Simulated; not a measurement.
# AsF3 (singlet): relaxing a cheap start

Where does this start of AsF3 (singlet) end when it is relaxed?

Computed with an electronic-structure code, Gaussian basis. Level: RKS PBE0/def2-TZVP.

### Step 1. The system as given

4 atoms, charge 0, spin multiplicity 1.

Atoms are counted from 1 here; the program's logs count them from 0.

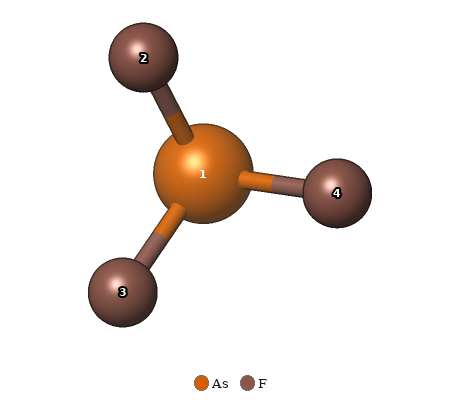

As it starts; arsenic orange, fluorine brown; atoms are numbered from 1 in the order of the file.

The start was built by rule and, where that kept it together, relaxed with GFN2-xTB. Sticks and bond lists go by distance. No spin-orbit coupling is included. 

### Step 2. The run

in.yaml reads:

```yaml
crystal:
  periodic: [false, false, false]
  atoms:
    - {symbol: As, position_ang: [0.001437, -0.000158, -0.407291]}
    - {symbol: F, position_ang: [1.436409, 0.011181, 0.540462]}
    - {symbol: F, position_ang: [-0.730538, 1.240332, 0.532342]}
    - {symbol: F, position_ang: [-0.711537, -1.250889, 0.533376]}
basis:
  gaussian: {orbitals: def2-TZVP}
hamiltonian: {xc: pbe0}
relax: {f_tol: 0.004, max_steps: 80}
```

Launch:

```
> dft run in.yaml --threads 1 --pin off --events-out ev --progress --plain --max-ram 2176MiB
```

What it wrote:

```text
Functional definition: PBE0
  name "PBE0"
  cite "Adamo & Barone, J. Chem. Phys. 110, 6158 (1999) doi:10.1063/1.478522"
  cite "Perdew, Burke & Ernzerhof, Phys. Rev. Lett. 77, 3865 (1996) doi:10.1103/PhysRevLett.77.3865"
  parent pbe
  parameter a = 0.25
  parameter kappa = 0.804
  parameter beta = 0.06672455060314922
  exchange = (1 - a)*pbe_x(kappa = kappa, mu = beta*pi^2/3) + a*exact_x
  correlation = pbe_c(beta = beta)
891 factors; their error is unknown
mean field evaluation 1: about -68977.9123 eV, gradient 5.7e1 eV
mean field evaluation 2: about -68967.6087 eV, gradient 1.0e2 eV
mean field evaluation 4: about -68982.4845 eV, gradient 6.8e-1 eV
mean field evaluation 8: about -68982.7668 eV, gradient 4.0e-1 eV
mean field evaluation 16: about -68982.7669 eV, gradient 5.3e-5 eV
mean field -68982.76694560 eV, -2535.0699270522 hartree, gradient 5.3e-5 eV, S^2 0.000000; 0 other end points of the search recorded, 0 dependent functions left out
the calculation of the forces begins
reference -68982.76695991 eV, -2535.0699275780 hartree; 30, 30 occupied and 111, 111 virtual orbitals, 891 factors
relax step   1: F+E_penalty+E_count = -68982.76694560 eV  Δ(F+E_penalty+E_count) = +0.000e0 eV  max|allowed force component| = 1.127e0 eV/Å  Δτ_max = 0.0000 Å  (26 SCF iters, accepted)
these checks for a lower state are left out or cut short: starts, cluster_reference, orbital_swaps, neighbouring_geometries, increment
891 factors; their error is unknown
mean field -68982.80611909 eV, -2535.0713666513 hartree, gradient 4.7e-6 eV, S^2 0.000000; 0 other end points of the search recorded, 0 dependent functions left out
the calculation of the forces begins
reference -68982.80613339 eV, -2535.0713671766 hartree; 30, 30 occupied and 111, 111 virtual orbitals, 891 factors
relax step   2: F+E_penalty+E_count = -68982.80611909 eV  Δ(F+E_penalty+E_count) = -3.917e-2 eV  max|allowed force component| = 8.234e-2 eV/Å  Δτ_max = 0.0462 Å  (30 SCF iters, accepted)
these checks for a lower state are left out or cut short: starts, cluster_reference, orbital_swaps, neighbouring_geometries, increment
891 factors; their error is unknown
mean field evaluation 32: about -68982.8065 eV, gradient 2.1e-5 eV
mean field -68982.80646743 eV, -2535.0713794524 hartree, gradient 2.1e-5 eV, S^2 0.000000; 0 other end points of the search recorded, 0 dependent functions left out
the calculation of the forces begins
reference -68982.80648172 eV, -2535.0713799776 hartree; 30, 30 occupied and 111, 111 virtual orbitals, 891 factors
relax step   3: F+E_penalty+E_count = -68982.80646743 eV  Δ(F+E_penalty+E_count) = -3.483e-4 eV  max|allowed force component| = 6.440e-2 eV/Å  Δτ_max = 0.0028 Å  (32 SCF iters, accepted)
these checks for a lower state are left out or cut short: starts, cluster_reference, orbital_swaps, neighbouring_geometries, increment
891 factors; their error is unknown
mean field -68982.80651260 eV, -2535.0713811124 hartree, gradient 2.1e-5 eV, S^2 0.000000; 0 other end points of the search recorded, 0 dependent functions left out
the calculation of the forces begins
reference -68982.80652689 eV, -2535.0713816375 hartree; 30, 30 occupied and 111, 111 virtual orbitals, 891 factors
relax step   4: F+E_penalty+E_count = -68982.80651260 eV  Δ(F+E_penalty+E_count) = -4.517e-5 eV  max|allowed force component| = 5.881e-2 eV/Å  Δτ_max = 0.0016 Å  (32 SCF iters, accepted)
these checks for a lower state are left out or cut short: starts, cluster_reference, orbital_swaps, neighbouring_geometries, increment
891 factors; their error is unknown
mean field -68982.80655952 eV, -2535.0713828366 hartree, gradient 2.1e-5 eV, S^2 0.000000; 0 other end points of the search recorded, 0 dependent functions left out
the calculation of the forces begins
reference -68982.80657381 eV, -2535.0713833617 hartree; 30, 30 occupied and 111, 111 virtual orbitals, 891 factors
relax step   5: F+E_penalty+E_count = -68982.80655952 eV  Δ(F+E_penalty+E_count) = -4.692e-5 eV  max|allowed force component| = 1.894e-4 eV/Å  Δτ_max = 0.0012 Å  (33 SCF iters, accepted)
891 factors; their error is unknown
mean field evaluation 64: about -68982.8065 eV, gradient 4.0e-1 eV
mean field -68982.80655952 eV, -2535.0713828366 hartree, gradient 2.1e-5 eV, S^2 0.000000; 1 other end points of the search recorded, 0 dependent functions left out
the calculation of the forces begins
reference -68982.80657381 eV, -2535.0713833617 hartree; 30, 30 occupied and 111, 111 virtual orbitals, 891 factors
Total energy: -68982.80657381 eV, -2535.0713833617 hartree
Atom 0 at     0.001272    -0.000141    -0.362278 Å, force     0.000002    -0.000000    -0.000189 eV/Å
Atom 1 at     1.469103     0.011424     0.525575 Å, force    -0.000072    -0.000001     0.000062 eV/Å
Atom 2 at    -0.747018     1.268465     0.517267 Å, force     0.000036    -0.000064     0.000063 eV/Å
Atom 3 at    -0.727586    -1.279283     0.518325 Å, force     0.000035     0.000065     0.000063 eV/Å
Dipole moment:     0.001780    -0.000198    -0.509688 e Å
```

Run time: 24 s. Hardware: 1 thread of Arm Neoverse V2, shared host; peak memory 0.27 GiB.

The steps of the relaxation:

```csv
step,energy from step 1 (eV),largest force component (eV/Å)
1,0.0000,1.1273
2,-0.0392,0.0823
3,-0.0395,0.0644
4,-0.0396,0.0588
5,-0.0396,0.0002
```

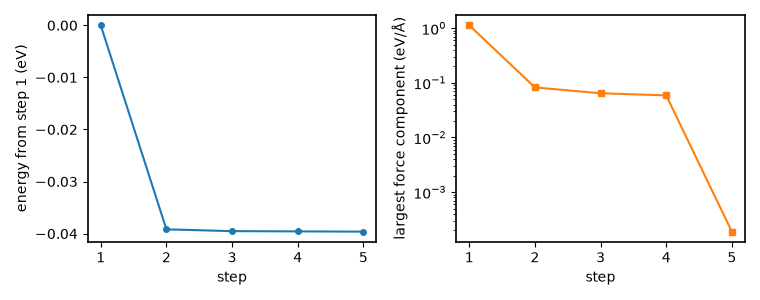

Energy and largest force along the relaxation.

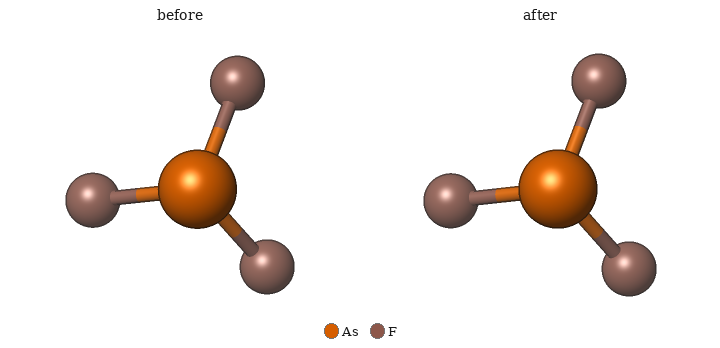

Before and after, at one scale.

Bonds that changed most:

```csv
bond,before (Å),after (Å),change (Å)
As1–F4,1.720,1.715,-0.004
As1–F3,1.720,1.715,-0.004
As1–F2,1.720,1.716,-0.004
```

Mulliken charges at the end point, from the report:

```csv
atom,value (e)
As1,0.98
F2,-0.33
F3,-0.33
F4,-0.33
```

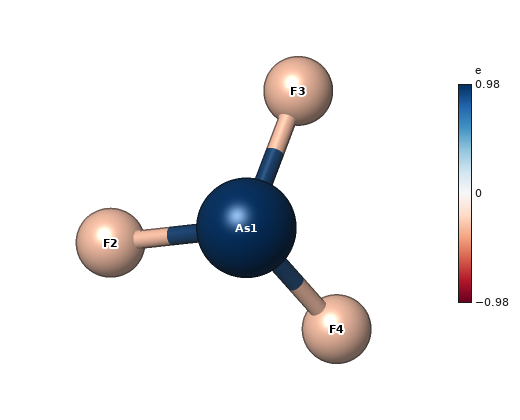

Mulliken charges at the end point, from the report, as colours on the atoms.

At the end: Bond lengths: As1–F2 1.716 Å, As1–F3 1.715 Å, As1–F4 1.715 Å. Angles: F2–As1–F3 95.9°, F2–As1–F4 95.9°, F3–As1–F4 95.9°.

### Step 3. Results

| quantity | value |
| --- | --- |
| steps | 5 |
| energy gained | 0.040 eV |
| shift from the start (rms) | 0.038 Å |
| total energy | -68982.8066 eV |
| dipole moment | 2.45 D |

In words: The bonds of the start are those of the end. As1–F4 went from 1.720 to 1.715 Å. No vibrations were run, so this is a stationary point, not a proven minimum, and this spin need not be the ground state's.
